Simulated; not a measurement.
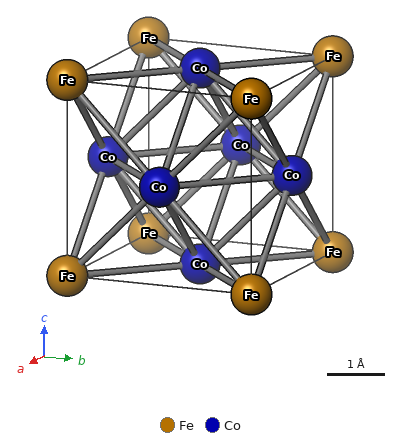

*The structure (ball-and-stick view of the cell of the calculation, seen slightly off an axis). An atom can appear more than once, as a periodic image.*

Near neighbours in the periodic cell (some may lie outside the picture): Fe has 12 Co at 2.50 Å; Co has 8 Co at 2.50 Å and 4 Fe at 2.50 Å.

# FeCo3: single-point calculation

- system: FeCo3 (4 atoms in the cell)
- method: DFT r2SCAN, scalar-relativistic, plane waves, PAW, spin-polarised

The structure derives from a Materials Project entry. Figures and captions count atoms from 1; the log counts them from 0 in places.

## Input file
```yaml
crystal:
  lattice:
    - [3.53570262, 0.0, 0.0]
    - [0.0, 3.53570262, 0.0]
    - [0.0, 0.0, 3.53570262]
  atoms:
    - { symbol: Fe, position: [0.0, 0.0, 0.0], spin: 4.0 }
    - { symbol: Co, position: [0.5, 0.5, 0.0], spin: 3.0 }
    - { symbol: Co, position: [0.5, 0.0, 0.5], spin: 3.0 }
    - { symbol: Co, position: [0.0, 0.5, 0.5], spin: 3.0 }
basis:
  ecutwfc: 500
kpoints:
  mp_grid: { grid: [6, 6, 6] }
hamiltonian:
  xc: r2scan
scf:
  occupations: { method: gaussian, width: 0.1 }
  lower_state_search: "off"
output:
  forces: true
  stress: true
  eigenvalues: true
  populations: true
magnetization:
  spin_polarized: true
```

Launched with:
```bash
dft run input.yaml --threads 1 --pin off --max-ram 2560MiB --backend cpu --events-out ev --progress --plain --runs-dir out
```

## What the program printed
```
Engine: dft, x86_64-unknown-linux-gnu
Pseudopotentials: kind: paw
Pseudopotential: Fe, paw, valence charge 16, recommended cutoff 500 eV (meta_gga), Fe.paw
Pseudopotential: Co, paw, valence charge 17, recommended cutoff 500 eV (meta_gga), Co.paw
Functional definition: r2SCAN
  parameter k0 = 0.174
  parameter k1 = 0.065
  parameter a1 = 4.9479
  exchange = r2scan_x(k0 = k0, k1 = k1, a1 = a1)
  correlation = r2scan_c
Crystal: 4 atoms, lattice volume = 44.201 Å³
Basis set: ecut = 500 eV, 1141 PW (Γ), exchange–correlation on 108×108×108 points (64 copies of the dense FFT grid, shifted against one another)
Bands: 48, of which v1, the nominal top of the filled ones, is band 34 counted from 1 (33 counted from 0)
Symmetry: 48 space group operations
Space group: Pm-3m (ITA 221), of the structure as read, at distance tolerance 3.5e-5 Å
Magnetic group: BNS 221.92 (UNI 1594), of the structure as read, at distance tolerance 3.5e-5 Å
k-points: 20 of 216
Non-local potential: Fe, projectors of the file, l = 0: 3, l = 1: 2, l = 2: 3, l = 3: 1
Non-local potential: Co, projectors of the file, l = 0: 3, l = 1: 2, l = 2: 3, l = 3: 1
PAW form: soft (Blöchl's): semilocal exchange-correlation on the pseudo side does not see the compensation charge
PAW frozen core: Fe, regenerated for the run's functional (the file was generated under x = pbe(κ = 0.804, μ = 0.2195149727645171), c = pbe(β = 0.06672455060314922))
PAW frozen core: Co, regenerated for the run's functional (the file was generated under x = pbe(κ = 0.804, μ = 0.2195149727645171), c = pbe(β = 0.06672455060314922))
PAW one-centre angular grid: Fe, 590 points (default); XC on 160 Gauss nodes
PAW one-centre angular grid: Co, 590 points (default); XC on 160 Gauss nodes
Initial density: superposition of atomic densities (chi_scale 0.1, normalization cell)
Starting moments: Σ|m| = 13 μB on 4 of 4 sites
Initial wavefunctions: pseudopotential atomic-orbital guess
Functional: x = r2scan, c = r2scan; τ floored in thin density (d = 2e-4 eV/Å³)
iter 1 solved again at ethr=1.81e-3 eV; its pass at ethr=3.10e-3 eV (dr2=1.21e0 eV) is discarded
SCF iter   1: F=-19879.385395 eV  HF=-19878.972209 eV  |F-HF|=4.13e-1  |Δ(HF+E_count)|=         —  Δρ=9.53e-2 (↑9.53e-2 ↓6.95e-2)  dr2=1.21e0  dr2_τ=7.90e-2  dr2_m=2.47e0  M=9.041 μB ∫|m|=9.559 μB  β_m=0.98  ethr=1.81e-3  ⟨swp⟩=1.1  Hψ=9426  notcnv=0
Mixer restart at iter 1: flushing history
preconditioner: auto → Kerker (q_TF=auto, 2.924 Å⁻¹)  [metal: Δε(μ)=0.024 eV  Ē_g=11.498 eV  σ=0.100 eV  W_gap=0.13  n_scr=18 (ndim 8)  ℏωp=33.0 eV  f_vac=0.000  D(μ)=4.97/eV (n_scr^D=80)]
spin=Collinear: Kerker preconditioning applied to the charge; magnetization (m = ρ↑ − ρ↓) channel mixes plain (no charge-response kernel on spin).
spin-set hold released at iteration 1 (the charge has settled, or the pull on large starting moments outlasts its swing): the magnetisation degrees of freedom join the quasi-Newton model from the next iteration; the mixer history was flushed
SCF iter   2: F=-19880.366914 eV  HF=-19879.994397 eV  |F-HF|=3.73e-1  |Δ(HF+E_count)|=    1.02e0  Δρ=2.03e-2 (↑1.45e-2 ↓2.03e-2)  dr2=1.81e-1  dr2_τ=6.34e-3  dr2_m=4.82e-2  M=8.418 μB ∫|m|=9.526 μB  β_m=1.20  ethr=1.81e-3  ⟨swp⟩=2.5  Hψ=3083  notcnv=0  κ⁻¹=1.0e0(r=1)
SCF iter   3: F=-19880.479807 eV  HF=-19880.218661 eV  |F-HF|=2.61e-1  |Δ(HF+E_count)|=   2.24e-1  Δρ=1.31e-2 (↑7.78e-3 ↓1.31e-2)  dr2=7.85e-2  dr2_τ=1.47e-3  dr2_m=1.34e-2  M=8.298 μB ∫|m|=9.545 μB  β_m=1.20  ethr=2.70e-4  ⟨swp⟩=3.2  Hψ=3803  notcnv=0  defer=155  κ⁻¹=7.5e-2(r=2)
SCF iter   4: F=-19880.528087 eV  HF=-19880.367351 eV  |F-HF|=1.61e-1  |Δ(HF+E_count)|=   1.49e-1  Δρ=8.38e-3 (↑7.41e-3 ↓8.38e-3)  dr2=3.98e-2  dr2_τ=4.49e-4  dr2_m=3.72e-3  M=8.280 μB ∫|m|=9.497 μB  β_m=1.20  ethr=1.17e-4  ⟨swp⟩=2.1  Hψ=2864  notcnv=0  defer=162  κ⁻¹=3.1e-3(r=3)
SCF iter   5: F=-19880.578662 eV  HF=-19880.504455 eV  |F-HF|=7.42e-2  |Δ(HF+E_count)|=   1.37e-1  Δρ=7.03e-3 (↑4.91e-3 ↓7.03e-3)  dr2=1.57e-2  dr2_τ=2.47e-4  dr2_m=2.71e-3  M=8.235 μB ∫|m|=9.391 μB  β_m=1.20  ethr=5.94e-5  ⟨swp⟩=2.0  Hψ=3443  notcnv=0  defer=165  κ⁻¹=8.2e-4(r=4)
SCF iter   6: F=-19880.603762 eV  HF=-19880.567148 eV  |F-HF|=3.66e-2  |Δ(HF+E_count)|=   6.27e-2  Δρ=5.48e-3 (↑3.61e-3 ↓5.48e-3)  dr2=9.92e-3  dr2_τ=1.72e-4  dr2_m=7.48e-4  M=8.198 μB ∫|m|=9.313 μB  β_m=1.20  ethr=2.34e-5  ⟨swp⟩=2.3  Hψ=3101  notcnv=0  defer=165  κ⁻¹=1.3e-4(r=5)
SCF iter   7: F=-19880.626647 eV  HF=-19880.620358 eV  |F-HF|=6.29e-3  |Δ(HF+E_count)|=   5.32e-2  Δρ=2.39e-3 (↑2.08e-3 ↓2.39e-3)  dr2=2.13e-3  dr2_τ=3.00e-5  dr2_m=2.21e-4  M=8.174 μB ∫|m|=9.231 μB  β_m=1.20  ethr=1.48e-5  ⟨swp⟩=2.0  Hψ=3632  notcnv=0  defer=163  κ⁻¹=6.6e-5(r=6)
SCF iter   8: F=-19880.631179 eV  HF=-19880.629712 eV  |F-HF|=1.47e-3  |Δ(HF+E_count)|=   9.35e-3  Δρ=1.18e-3 (↑9.94e-4 ↓1.18e-3)  dr2=5.79e-4  dr2_τ=1.75e-5  dr2_m=2.77e-5  M=8.175 μB ∫|m|=9.195 μB  β_m=1.20  ethr=3.18e-6  ⟨swp⟩=2.0  Hψ=3613  notcnv=0  defer=206  κ⁻¹=3.2e-5(r=7)
SCF iter   9: F=-19880.631889 eV  HF=-19880.631279 eV  |F-HF|=6.10e-4  |Δ(HF+E_count)|=   1.57e-3  Δρ=8.70e-4 (↑5.84e-4 ↓8.70e-4)  dr2=1.74e-4  dr2_τ=4.97e-6  dr2_m=4.84e-5  M=8.187 μB ∫|m|=9.204 μB  β_m=1.20  ethr=8.64e-7  ⟨swp⟩=2.0  Hψ=3288  notcnv=0  defer=211  κ⁻¹=2.3e-5(r=8)
SCF iter  10: F=-19880.632209 eV  HF=-19880.631941 eV  |F-HF|=2.68e-4  |Δ(HF+E_count)|=   6.62e-4  Δρ=5.12e-4 (↑3.76e-4 ↓5.12e-4)  dr2=1.04e-4  dr2_τ=1.68e-6  dr2_m=5.52e-6  M=8.190 μB ∫|m|=9.201 μB  β_m=1.20  ethr=2.60e-7  ⟨swp⟩=2.0  Hψ=2767  notcnv=0  defer=211  κ⁻¹=1.2e-4(r=8)
SCF iter  11: F=-19880.632328 eV  HF=-19880.632205 eV  |F-HF|=1.23e-4  |Δ(HF+E_count)|=   2.65e-4  Δρ=2.18e-4 (↑1.77e-4 ↓2.18e-4)  dr2=1.85e-5  dr2_τ=7.20e-7  dr2_m=1.08e-6  M=8.194 μB ∫|m|=9.200 μB  β_m=1.20  ethr=1.55e-7  ⟨swp⟩=2.0  Hψ=3206  notcnv=0  defer=211  κ⁻¹=6.3e-5(r=8)
SCF iter  12: F=-19880.632365 eV  HF=-19880.632307 eV  |F-HF|=5.83e-5  |Δ(HF+E_count)|=   1.02e-4  Δρ=1.59e-4 (↑1.49e-4 ↓1.59e-4)  dr2=8.54e-6  dr2_τ=3.90e-7  dr2_m=8.01e-7  M=8.195 μB ∫|m|=9.202 μB  β_m=1.20  ethr=2.77e-8  ⟨swp⟩=2.0  Hψ=2986  notcnv=0  defer=211  κ⁻¹=5.9e-5(r=8)
SCF iter  13: F=-19880.632383 eV  HF=-19880.632380 eV  |F-HF|=2.65e-6  |Δ(HF+E_count)|=   7.32e-5  Δρ=7.95e-5 (↑7.26e-5 ↓7.95e-5)  dr2=4.35e-6  dr2_τ=3.16e-8  dr2_m=1.54e-7  M=8.198 μB ∫|m|=9.205 μB  β_m=1.20  ethr=1.27e-8  ⟨swp⟩=2.0  Hψ=3048  notcnv=0  defer=211  κ⁻¹=3.5e-5(r=8)
SCF iter  14: F=-19880.632385 eV  HF=-19880.632384 eV  |F-HF|=5.61e-7  |Δ(HF+E_count)|=   4.35e-6  Δρ=3.31e-5 (↑2.18e-5 ↓3.31e-5)  dr2=7.01e-7  dr2_τ=1.98e-8  dr2_m=3.85e-8  M=8.200 μB ∫|m|=9.207 μB  β_m=1.20  ethr=6.49e-9  ⟨swp⟩=2.0  Hψ=2923  notcnv=0  defer=211  κ⁻¹=5.3e-6(r=8)
SCF iter  15: F=-19880.632385 eV  HF=-19880.632385 eV  |F-HF|=3.87e-7  |Δ(HF+E_count)|=   6.30e-7  Δρ=1.69e-5 (↑1.52e-5 ↓1.69e-5)  dr2=1.40e-7  dr2_τ=8.57e-9  dr2_m=8.96e-9  M=8.200 μB ∫|m|=9.206 μB  β_m=1.20  ethr=1.05e-9  ⟨swp⟩=2.2  Hψ=2553  notcnv=0  defer=211  κ⁻¹=4.6e-5(r=8)
SCF iter  16: F=-19880.632385 eV  HF=-19880.632385 eV  |F-HF|=4.60e-9  |Δ(HF+E_count)|=   4.29e-7  Δρ=1.02e-5 (↑6.81e-6 ↓1.02e-5)  dr2=7.07e-8  dr2_τ=8.15e-10  dr2_m=4.18e-9  M=8.200 μB ∫|m|=9.206 μB  ethr=1.49e-10  ⟨swp⟩=9.0  Hψ=8825  notcnv=0
SCF 1 converged in 16 iterations: F = -19880.632385 eV  dr2 = 7.07e-8
  greatest PAW one-centre occupation: 1.005 electrons in one spin orbital (limit 2), on the Fe atom at site 0 (counted from 0), in its partial waves of l = 1
```

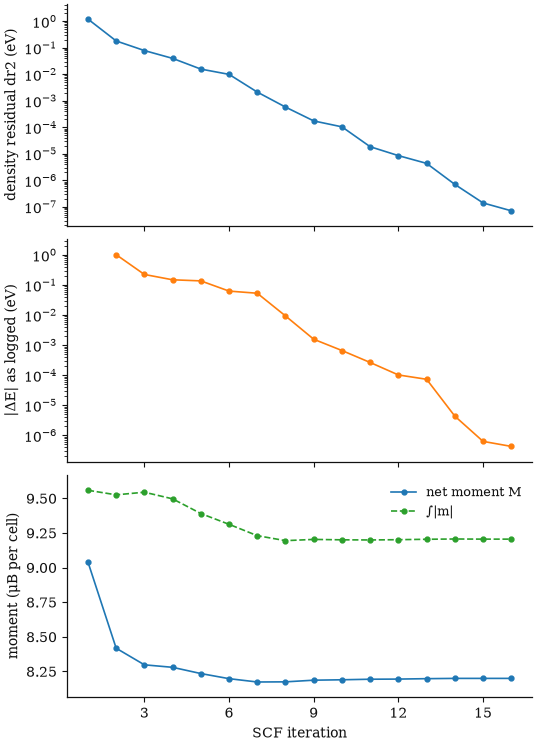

*Convergence of the self-consistent field: density residual dr2, size of the energy change and magnetic moment against the SCF iteration.*

The residual falls at every step. The net moment goes from 9.0 to 8.2 μB per cell.

```
this state was not tested for a lower state beside it, because the mixer in use, unlike msr1, does not test its closes by its own steps (another_mixer; see scf.mixing.algorithm and scf.lower_state_search)
SCF converged after 16 iterations
Magnetization: 8.1996 μB (37.5998 up, 29.4002 down)
Absolute magnetization: 9.2105 μB (∫|ρ↑−ρ↓|, with the PAW one-centre terms)
Spin contamination: 0.2672 ħ² per cell (⟨S²⟩ above its minimum at these occupations)
Per-site moments (μB) at R_I (Å): [(2.926924922901295, 1.0312992107801802), (1.903954911058954, 1.0312992107801802), (1.9039549110589544, 1.0312992107801802), (1.9039549110589542, 1.0312992107801802)]
Free energy (F): -19880.632385 eV
Harris-Foulkes:  -19880.632385 eV  (|F-HF|=4.60e-9)
Internal energy: -19880.622307 eV  (E = F + TS)
E sigma→0 (E₀):  -19880.627346 eV
Entropy (-TS):   -0.010078 eV (-2.520 meV/atom)
Fermi energy:    18.735161 eV
--- Per-component energies (eV) ---
  E_band       = -1048.529634
  E_kinetic    = 1710.273298
  E_local      = -10623.139934  (includes V_loc(G=0)·N_el)
  E_nonlocal   = 1593.232852
  E_hartree    = 4458.751349
  E_xc         = -585.837340
  E_vxc        = -857.474587  (∫ρ·V_xc dr)
  E_paw        = -5951.680641  (= ΣΔE_a)
  E_vpaw       = -1845.176180  (= ΣTr[D̂ρ^β])
  E_aug_tail   = 0.000377  (compensation charges beyond the density's cutoff)
  E_vtau       = 56.246905  (kinetic-family band-sum trace: ∫τ·v_τ [+ j·A + Jᵃ·Aᵃ] dr)
  E_ewald      = -10481.047173
  E_core_change = -1.175094  (= ΣΔE_core)
  E_smearing   = -0.010078  (= −TS)
  E_closure    = 0.000000  (closes the sum)
  Σ components = -19880.632385   (vs F -19880.632385, Δ=0.00e0)
--- Forces (eV/Å), atoms counted from 1 ---
  atom   1  Fe    -0.00000000     0.00000000    -0.00000000
  atom   2  Co     0.00000000     0.00000000    -0.00000000
  atom   3  Co     0.00000000    -0.00000000     0.00000000
  atom   4  Co     0.00000000     0.00000000     0.00000000
  max |Σ_I F_I| component: 1.91e-28 eV/Å
--- Stress (GPa, compression-positive) ---
        0.218948       0.000000       0.000000
        0.000000       0.218948       0.000000
        0.000000       0.000000       0.218948
  P = ⅓ Tr σ = 0.2189 GPa (2.189 kbar)
--- Band table (eV; the first three rows and the last of 40) ---
  k-point 0 ↑: bands = ["-81.6439", "-81.5957", "-81.5957", "-73.9812", "-43.5951", "-43.5951", "-43.5951", "-43.3333", "-43.3333", "-43.3333", "-43.3227", "-43.3227", "-43.3227", "-38.6634", "-38.6634", "-38.6634", "9.2221", "12.5653", "12.5653", "12.6545", "13.3820", "13.3820", "13.3820", "15.3437", "15.3437", "15.3437", "16.1175", "16.1175", "16.8852", "16.9284", "16.9284", "17.5140", "17.5140", "17.5140", "17.6877", "17.6877", "17.6877", "21.0408", "21.0408", "21.0408", "28.0524", "28.0524", "28.1052", "33.4891", "33.4891", "33.4891", "33.8008", "33.8008"]
  k-point 1 ↑: bands = ["-81.6410", "-81.5985", "-81.5956", "-73.9812", "-43.5900", "-43.5900", "-43.5862", "-43.3359", "-43.3359", "-43.3338", "-43.3323", "-43.3248", "-43.3248", "-38.6653", "-38.6638", "-38.6638", "9.5979", "12.6733", "12.7533", "12.8258", "13.5021", "13.5275", "13.5275", "15.1998", "15.4566", "15.4566", "15.9907", "16.1679", "16.7315", "16.7631", "16.8615", "16.8844", "16.8844", "17.4106", "17.4106", "17.5143", "17.6880", "19.3740", "22.0503", "22.0503", "28.1338", "28.1521", "30.2681", "31.9639", "31.9639", "32.4893", "32.7950", "34.2294"]
  k-point 2 ↑: bands = ["-81.6336", "-81.6058", "-81.5956", "-73.9812", "-43.5792", "-43.5792", "-43.5659", "-43.3540", "-43.3446", "-43.3446", "-43.3349", "-43.3263", "-43.3263", "-38.6692", "-38.6646", "-38.6646", "10.6558", "12.7415", "13.1990", "13.2752", "13.8372", "13.9640", "13.9640", "14.8173", "15.6626", "15.6626", "15.6978", "15.8562", "15.8562", "16.2890", "16.3439", "16.3550", "16.7142", "16.8974", "16.9098", "16.9098", "17.5149", "17.6884", "24.1031", "24.1031", "28.3531", "28.3979", "29.2436", "29.2436", "30.8775", "31.2110", "34.4016", "35.8383"]
  k-point 19 ↓: bands = ["-78.5161", "-78.5161", "-78.5161", "-69.5279", "-40.6112", "-40.4603", "-40.4603", "-40.4603", "-40.3095", "-40.3095", "-40.2522", "-40.2522", "-40.2522", "-34.2553", "-34.2553", "-34.2553", "14.0664", "14.0819", "14.0819", "14.0819", "17.5909", "17.7150", "17.7150", "17.7150", "17.8865", "17.8865", "17.8865", "17.9108", "17.9108", "18.1486", "18.1486", "18.1486", "20.3483", "20.3483", "20.3483", "20.7541", "20.7541", "20.7541", "20.8777", "20.8777", "26.2744", "26.2744", "26.2744", "26.4725", "39.9262", "39.9262", "39.9262", "39.9725"]
--- Löwdin populations: 4 sites ---
  site symbol       q [e]    m [muB]
     0     Fe     15.7286     2.9434
     1     Co     16.7565     1.8871
     2     Co     16.7565     1.8871
     3     Co     16.7565     1.8871
  spilling = 0.014953 (of n_electrons = 67.000000)
```

## File populations.tsv
```
# site	symbol	l	j	q_up	q_dn
# orbitals = lowdin
# n_electrons = 67.000000
# spilling = 0.014953
0	Fe	0_3S	-	0.993098	0.993709
0	Fe	0_4S	-	0.475038	0.501730
0	Fe	1_3P	-	2.998706	2.998451
0	Fe	2_3D	-	4.869160	1.898715
1	Co	0_3S	-	0.993547	0.993746
1	Co	0_4S	-	0.472296	0.513059
1	Co	1_3P	-	2.998928	2.998520
1	Co	2_3D	-	4.857030	2.929382
2	Co	0_3S	-	0.993547	0.993746
2	Co	0_4S	-	0.472296	0.513059
2	Co	1_3P	-	2.998928	2.998520
2	Co	2_3D	-	4.857030	2.929382
3	Co	0_3S	-	0.993547	0.993746
3	Co	0_4S	-	0.472296	0.513059
3	Co	1_3P	-	2.998928	2.998520
3	Co	2_3D	-	4.857030	2.929382
```

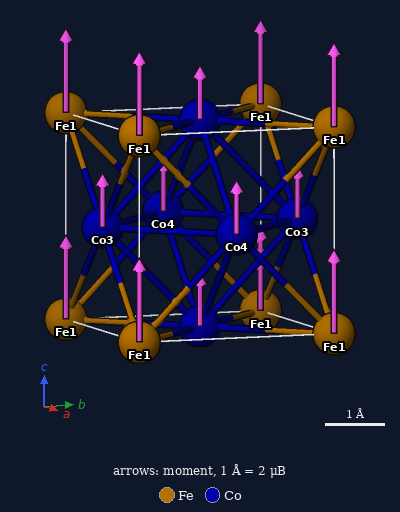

*Magnetic moments of the sites as pink arrows (ball-and-stick view of the cell of the calculation, seen slightly off an axis; atoms are numbered from 1 in the order of the input); small moments hardly show. The run is collinear, so the axis drawn is arbitrary.*

Site moments: Fe1 (2.93 μB); all 3 Co atoms (1.90 μB). They are counted near the atoms and needn't add up to the moment of the cell.

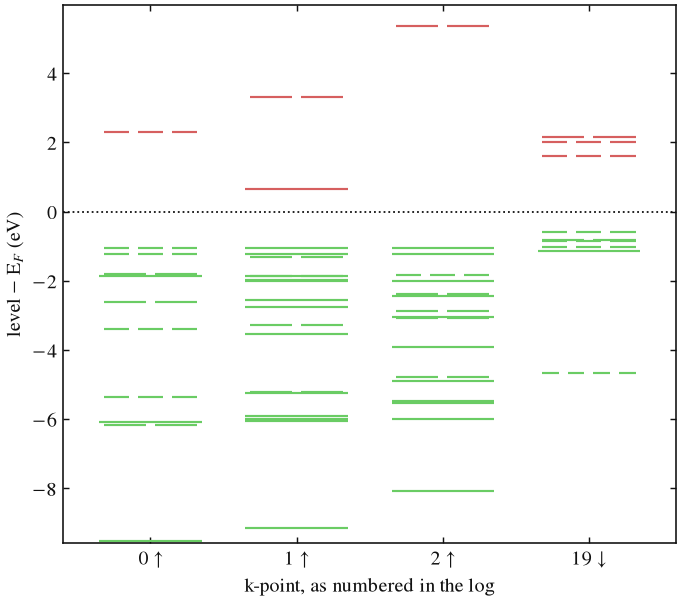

*Kohn–Sham levels near the Fermi level (dotted) at the few k-points that the log prints; levels within 0.02 eV of each other stand side by side.*

The system is metallic on the full mesh.

## Summary

```json
{"quantity": "outcome", "value": "converged"}
{"quantity": "space group (tolerance 0.01 Å)", "value": "Pm-3m (221)"}
{"quantity": "electrons treated", "value": "67"}
{"quantity": "free energy", "value": "−19880.6324 eV"}
{"quantity": "Fermi energy", "value": "18.735 eV"}
{"quantity": "gap on the k-point mesh", "value": "none (metallic)"}
{"quantity": "net moment of the cell", "value": "8.20 μB"}
{"quantity": "integrated absolute moment", "value": "9.21 μB"}
{"quantity": "pressure", "value": "0.22 GPa"}
{"quantity": "largest force (length of the vector)", "value": "under 0.001 eV/Å"}
{"quantity": "hardware", "value": "1 thread of Oxide Virtual Turin-like (Zen 5), 32 GiB of memory available, shared host"}
{"quantity": "wall time", "value": "22 s"}
{"quantity": "peak memory", "value": "0.5 GiB"}
```

The electronic state found may not be the lowest one. The program warns: the state was not tested for a lower one.
